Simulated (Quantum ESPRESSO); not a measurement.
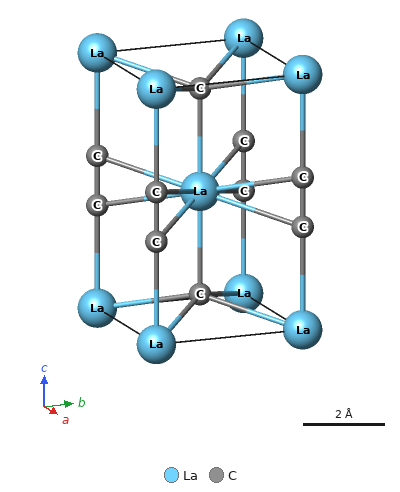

Fig. 1: The structure as given in the input (ball-and-stick view of the cell 2 times as large as that of the calculation, set on its symmetry axes, seen slightly off an axis).

**LaC₂: relaxation of cell and atoms (part 1 of 3)**

LaC₂ (I4/mmm, 3 atoms in the cell), computed with Kohn-Sham DFT of a periodic cell, rev-vdW-DF2, PseudoDojo 0.4.1 SR PBE standard, no spin polarisation (Quantum ESPRESSO 7.5).

The structure derives from an entry of the Crystallography Open Database.

## Output
```
This program is part of the open-source Quantum ESPRESSO suite
     for quantum simulation of materials; please cite
         "P. Giannozzi et al., J. Phys.:Condens. Matter 21 395502 (2009);
         "P. Giannozzi et al., J. Phys.:Condens. Matter 29 465901 (2017);
         "P. Giannozzi et al., J. Chem. Phys. 152 154105 (2020);
          URL
     in publications or presentations arising from this work. More details at

     IMPORTANT: XC functional enforced from input :
     Exchange-correlation= VDW-DF2-B86R
                           (   1   4  26   0   2   0   0)
     Any further DFT definition will be discarded
     Please, verify this is what you really want

     Message from routine setup:
     using ibrav=0 with symmetry is DISCOURAGED, use correct ibrav instead

     G-vector sticks info
     --------------------
     sticks:   dense  smooth     PW     G-vecs:    dense   smooth      PW
     Sum        2295    2295    661                53629    53629    8323

     Using Slab Decomposition

     bravais-lattice index     =            0
     lattice parameter (alat)  =       8.1359  a.u.
     unit-cell volume          =     343.1886 (a.u.)^3
     number of atoms/cell      =            3
     number of atomic types    =            2
     number of electrons       =        19.00
     number of Kohn-Sham states=           16
     kinetic-energy cutoff     =     110.0000  Ry
     charge density cutoff     =     440.0000  Ry
     scf convergence threshold =      6.0E-10
     mixing beta               =       0.5000
     number of iterations used =            8  plain     mixing
     energy convergence thresh.=      1.0E-05
     force convergence thresh. =      4.0E-04
     press convergence thresh. =      3.0E-01
     Exchange-correlation= VDW-DF2-B86R
                           (   1   4  26   0   2   0   0)
     nstep                     =           40

     celldm(1)=   8.135918  celldm(2)=   0.000000  celldm(3)=   0.000000
     celldm(4)=   0.000000  celldm(5)=   0.000000  celldm(6)=   0.000000

     crystal axes: (cart. coord. in units of alat)
               a(1) = (  -0.456874   0.456874   0.763238 )
               a(2) = (   0.456874  -0.456874   0.763238 )
               a(3) = (   0.456874   0.456874  -0.763238 )

     reciprocal axes: (cart. coord. in units 2 pi/alat)
               b(1) = ( -0.000000  1.094393  0.655104 )
               b(2) = (  1.094393 -0.000000  0.655104 )
               b(3) = (  1.094393  1.094393  0.000000 )

     PseudoPot. # 1 for La read from file:
     La.upf
     Pseudo is Norm-conserving + core correction, Zval = 11.0
     Generated using ONCVPSP code by D. R. Hamann
     Using radial grid of 1812 points,  8 beta functions with:
                l(1) =   0
                l(2) =   0
                l(3) =   1
                l(4) =   1
                l(5) =   2
                l(6) =   2
                l(7) =   3
                l(8) =   3

     PseudoPot. # 2 for C  read from file:
     C.upf
     Pseudo is Norm-conserving + core correction, Zval =  4.0
     Generated using ONCVPSP code by D. R. Hamann
     Using radial grid of 1248 points,  4 beta functions with:
                l(1) =   0
                l(2) =   0
                l(3) =   1
                l(4) =   1

     atomic species   valence    mass     pseudopotential
     La               11.00   138.90550     La( 1.00)
     C                 4.00    12.01100     C ( 1.00)

     16 Sym. Ops., with inversion, found

   Cartesian axes

     site n.     atom                  positions (alat units)
         1        La     tau(   1) = (   0.0000000   0.0000000   0.0000000  )
         2        C      tau(   2) = (   0.0000000   0.0000000   0.9113059  )
         3        C      tau(   3) = (   0.0000000   0.0000000   0.6151696  )

     number of k points=    40  Fermi-Dirac smearing, width (Ry)=  0.0037
                       cart. coord. in units 2pi/alat
        k(    1) = (   0.0000000   0.0000000   0.0000000), wk =   0.0058309
        k(    2) = (   0.1563419   0.1563419   0.0000000), wk =   0.0233236
        k(    3) = (   0.3126837   0.3126837   0.0000000), wk =   0.0233236
        k(    4) = (   0.4690256   0.4690256   0.0000000), wk =   0.0233236
        k(    5) = (   0.1563419  -0.0000000   0.0935863), wk =   0.0466472
        k(    6) = (   0.3126837   0.1563419   0.0935863), wk =   0.0932945
        k(    7) = (   0.4690256   0.3126837   0.0935863), wk =   0.0932945
        k(    8) = (   0.6253675   0.4690256   0.0935863), wk =   0.0466472
        k(    9) = (   0.3126837  -0.0000000   0.1871725), wk =   0.0466472
        k(   10) = (   0.4690256   0.1563419   0.1871725), wk =   0.0932945
        k(   11) = (   0.6253675   0.3126837   0.1871725), wk =   0.0932945
        k(   12) = (   0.1563419  -0.1563419   0.1871725), wk =   0.0466472
        k(   13) = (   0.4690256  -0.0000000   0.2807588), wk =   0.0466472
        k(   14) = (   0.6253675   0.1563419   0.2807588), wk =   0.0932945
        k(   15) = (   0.7817094   0.3126837   0.2807588), wk =   0.0466472
        k(   16) = (   0.1563419  -0.3126837   0.2807588), wk =   0.0932945
        k(   17) = (   0.3126837   0.3126837   0.1871725), wk =   0.0466472
        k(   18) = (   0.4690256   0.4690256   0.1871725), wk =   0.0466472
        k(   19) = (  -0.0000000  -0.0000000   0.1871725), wk =   0.0116618
        k(   20) = (   0.4690256   0.3126837   0.2807588), wk =   0.0932945
        k(   21) = (   0.6253675   0.4690256   0.2807588), wk =   0.0466472
        k(   22) = (   0.0000000  -0.1563419   0.2807588), wk =   0.0466472
        k(   23) = (  -0.0000000  -0.3126837   0.3743451), wk =   0.0466472
        k(   24) = (   0.1563419  -0.1563419   0.3743451), wk =   0.0466472
        k(   25) = (  -0.0000000   0.6253675  -0.1871725), wk =   0.0466472
        k(   26) = (  -0.9380512  -0.3126837  -0.1871725), wk =   0.0932945
        k(   27) = (  -0.0000000   0.4690256  -0.0935863), wk =   0.0466472
        k(   28) = (   0.1563419   0.6253675  -0.0935863), wk =   0.0932945
        k(   29) = (  -0.7817094  -0.3126837  -0.0935863), wk =   0.0466472
        k(   30) = (  -0.0000000   0.3126837  -0.0000000), wk =   0.0233236
        k(   31) = (   0.1563419   0.4690256  -0.0000000), wk =   0.0466472
        k(   32) = (   0.3126837   0.6253675  -0.0000000), wk =   0.0466472
        k(   33) = (   0.0000000   0.0000000   0.3743451), wk =   0.0116618
        k(   34) = (  -0.0000000  -0.1563419   0.4679313), wk =   0.0466472
        k(   35) = (  -0.0000000   0.7817094  -0.0935863), wk =   0.0466472
        k(   36) = (  -0.9380512  -0.1563419  -0.0935863), wk =   0.0466472
        k(   37) = (  -0.0000000   0.6253675   0.0000000), wk =   0.0233236
        k(   38) = (   0.1563419   0.7817094   0.0000000), wk =   0.0466472
        k(   39) = (  -0.0000000  -0.0000000   0.5615176), wk =   0.0116618
        k(   40) = (  -0.0000000   0.9380512  -0.0000000), wk =   0.0233236

     Dense  grid:    53629 G-vectors     FFT dimensions: (  60,  60,  60)

     Initial potential from superposition of free atoms

     starting charge      18.9910, renormalised to      19.0000

     %%%%%%%%%%%%%%%%%%%%%%%%%%%%%%%%%%%%%%%%%%%%%%%%%%%%%%%%%%%%%%%%%%%%%%%%
     %                                                                      %
     % You are using vdW-DF, which was implemented by the Thonhauser group. %
     % Please cite the following two papers that made this development      %
     % possible and the two reviews that describe the various versions:     %
     %                                                                      %
     %   T. Thonhauser et al., PRL 115, 136402 (2015).                      %
     %   T. Thonhauser et al., PRB 76, 125112 (2007).                       %
     %   K. Berland et al., Rep. Prog. Phys. 78, 066501 (2015).             %
     %   D.C. Langreth et al., J. Phys.: Condens. Matter 21, 084203 (2009). %
     %                                                                      %
     % If you are calculating stress with vdW-DF, please also cite:         %
     %                                                                      %
     %   R. Sabatini et al., J. Phys.: Condens. Matter 24, 424209 (2012).   %
     %                                                                      %
     %%%%%%%%%%%%%%%%%%%%%%%%%%%%%%%%%%%%%%%%%%%%%%%%%%%%%%%%%%%%%%%%%%%%%%%%

     %%%%%%%%%%%%%%%%%%%%%%%%%%%%%%%%%%%%%%%%%%%%%%%%%%%%%%%%%%%%%%%%%%%%%%%%
     %                                                                      %
     %  vdW-DF NEWS:                                                        %
     %                                                                      %
     %  * vdW-DF3 is now available. DOI: 10.1021/acs.jctc.0c00471           %
     %    use with input_dft = 'vdW-DF3-opt1' or 'vdW-DF3-opt2'             %
     %                                                                      %
     %  * Unscreened and range-separated hybrid vdW-DF-cx functionals       %
     %    DOI: 10.1063/1.4986522 and 10.1088/1361-648X/ac2ad2               %
     %    use with input_dft = 'vdW-DF-cx0'    and 'vdW-DF-ahcx'            %
     %  * Unscreened and range-separated hybrid vdW-DF2-b86r functionals    %
     %    DOI: 10.1063/1.4986522 and DOI: 10.1103/PhysRevX.12.041003        %
     %    use with input_dft = 'vdW-DF2-br0' and 'vdW-DF2-ahbr'             %
     %                                                                      %
     %%%%%%%%%%%%%%%%%%%%%%%%%%%%%%%%%%%%%%%%%%%%%%%%%%%%%%%%%%%%%%%%%%%%%%%%

     Starting wfcs are   18 randomized atomic wfcs

     Self-consistent Calculation

     iteration #  1     ecut=   110.00 Ry     beta= 0.50
     Davidson diagonalization with overlap
     ethr =  1.00E-02,  avg # of iterations =  2.1

     total energy              =     -94.23382468 Ry
     estimated scf accuracy    <       0.64329652 Ry

     iteration #  2     ecut=   110.00 Ry     beta= 0.50
     Davidson diagonalization with overlap
     ethr =  3.39E-03,  avg # of iterations =  2.0

     total energy              =     -94.40600650 Ry
     estimated scf accuracy    <       0.07161172 Ry

     iteration #  3     ecut=   110.00 Ry     beta= 0.50
     Davidson diagonalization with overlap
     c_bands:  1 eigenvalues not converged
     c_bands:  2 eigenvalues not converged
     ethr =  3.77E-04,  avg # of iterations =  9.3

     total energy              =     -94.43348049 Ry
     estimated scf accuracy    <       0.00702220 Ry

     iteration #  4     ecut=   110.00 Ry     beta= 0.50
     Davidson diagonalization with overlap
     c_bands:  5 eigenvalues not converged
     c_bands:  4 eigenvalues not converged
     c_bands:  1 eigenvalues not converged
     c_bands:  3 eigenvalues not converged
     c_bands:  1 eigenvalues not converged
     c_bands:  4 eigenvalues not converged
     c_bands:  2 eigenvalues not converged
     c_bands:  2 eigenvalues not converged
     c_bands:  3 eigenvalues not converged
     c_bands:  2 eigenvalues not converged
     c_bands:  3 eigenvalues not converged
     c_bands:  5 eigenvalues not converged
     c_bands:  1 eigenvalues not converged
     c_bands:  3 eigenvalues not converged
     c_bands:  2 eigenvalues not converged
     c_bands:  2 eigenvalues not converged
     c_bands:  3 eigenvalues not converged
     c_bands:  2 eigenvalues not converged
     ethr =  3.70E-05,  avg # of iterations = 17.5

     total energy              =     -94.44167929 Ry
     estimated scf accuracy    <       0.00070867 Ry

     iteration #  5     ecut=   110.00 Ry     beta= 0.50
     Davidson diagonalization with overlap
     c_bands:  2 eigenvalues not converged
     c_bands:  2 eigenvalues not converged
     c_bands:  4 eigenvalues not converged
     c_bands:  3 eigenvalues not converged
     c_bands:  4 eigenvalues not converged
     c_bands:  3 eigenvalues not converged
     c_bands:  5 eigenvalues not converged
     c_bands:  5 eigenvalues not converged
     c_bands:  2 eigenvalues not converged
     c_bands:  4 eigenvalues not converged
     c_bands:  1 eigenvalues not converged
     c_bands:  2 eigenvalues not converged
     c_bands:  3 eigenvalues not converged
     c_bands:  4 eigenvalues not converged
     c_bands:  4 eigenvalues not converged
     c_bands:  3 eigenvalues not converged
     c_bands:  2 eigenvalues not converged
     c_bands:  4 eigenvalues not converged
     c_bands:  5 eigenvalues not converged
     c_bands:  4 eigenvalues not converged
     c_bands:  4 eigenvalues not converged
     c_bands:  2 eigenvalues not converged
     c_bands:  3 eigenvalues not converged
     c_bands:  1 eigenvalues not converged
     ethr =  3.73E-06,  avg # of iterations = 16.1

     total energy              =     -94.44201565 Ry
     estimated scf accuracy    <       0.00003746 Ry

     iteration #  6     ecut=   110.00 Ry     beta= 0.50
     Davidson diagonalization with overlap
     c_bands:  3 eigenvalues not converged
     c_bands:  2 eigenvalues not converged
     c_bands:  3 eigenvalues not converged
     c_bands:  2 eigenvalues not converged
     c_bands:  4 eigenvalues not converged
     c_bands:  3 eigenvalues not converged
     c_bands:  3 eigenvalues not converged
     c_bands:  5 eigenvalues not converged
     c_bands:  3 eigenvalues not converged
     c_bands:  3 eigenvalues not converged
     c_bands:  3 eigenvalues not converged
     c_bands:  2 eigenvalues not converged
     c_bands:  4 eigenvalues not converged
     c_bands:  1 eigenvalues not converged
     c_bands:  4 eigenvalues not converged
     c_bands:  3 eigenvalues not converged
     c_bands:  4 eigenvalues not converged
     c_bands:  2 eigenvalues not converged
     c_bands:  4 eigenvalues not converged
     c_bands:  1 eigenvalues not converged
     c_bands:  4 eigenvalues not converged
     c_bands:  2 eigenvalues not converged
     c_bands:  3 eigenvalues not converged
     c_bands:  2 eigenvalues not converged
     c_bands:  2 eigenvalues not converged
     c_bands:  4 eigenvalues not converged
     ethr =  1.97E-07,  avg # of iterations = 16.2

     total energy              =     -94.44203129 Ry
     estimated scf accuracy    <       0.00000368 Ry

     iteration #  7     ecut=   110.00 Ry     beta= 0.50
     Davidson diagonalization with overlap
     c_bands:  1 eigenvalues not converged
     c_bands:  2 eigenvalues not converged
     c_bands:  1 eigenvalues not converged
     c_bands:  2 eigenvalues not converged
     c_bands:  3 eigenvalues not converged
     c_bands:  2 eigenvalues not converged
     c_bands:  1 eigenvalues not converged
     c_bands:  5 eigenvalues not converged
     c_bands:  3 eigenvalues not converged
     c_bands:  4 eigenvalues not converged
     c_bands:  1 eigenvalues not converged
     c_bands:  2 eigenvalues not converged
     c_bands:  3 eigenvalues not converged
     c_bands:  1 eigenvalues not converged
     c_bands:  4 eigenvalues not converged
     c_bands:  2 eigenvalues not converged
     c_bands:  3 eigenvalues not converged
     c_bands:  2 eigenvalues not converged
     c_bands:  1 eigenvalues not converged
     c_bands:  2 eigenvalues not converged
     c_bands:  3 eigenvalues not converged
     ethr =  1.94E-08,  avg # of iterations = 13.4

     total energy              =     -94.44203235 Ry
     estimated scf accuracy    <       0.00000026 Ry

     iteration #  8     ecut=   110.00 Ry     beta= 0.50
     Davidson diagonalization with overlap
     c_bands:  4 eigenvalues not converged
     c_bands:  3 eigenvalues not converged
     c_bands:  2 eigenvalues not converged
     c_bands:  2 eigenvalues not converged
     c_bands:  3 eigenvalues not converged
     c_bands:  1 eigenvalues not converged
     c_bands:  3 eigenvalues not converged
     c_bands:  3 eigenvalues not converged
     c_bands:  1 eigenvalues not converged
     c_bands:  2 eigenvalues not converged
     c_bands:  2 eigenvalues not converged
     c_bands:  1 eigenvalues not converged
     c_bands:  1 eigenvalues not converged
     c_bands:  1 eigenvalues not converged
     c_bands:  1 eigenvalues not converged
     c_bands:  3 eigenvalues not converged
     ethr =  1.34E-09,  avg # of iterations = 12.4

     total energy              =     -94.44203243 Ry
     estimated scf accuracy    <       0.00000001 Ry
```

The rev-vdW-DF2 cell relaxation behind this (3 atoms in its input) took 13 min (wall time) on one thread of Arm Neoverse V2. Command: `OMP_NUM_THREADS=1 pw.x -in pw.in > pw.out`. The host was shared with other jobs, which can slow a run.
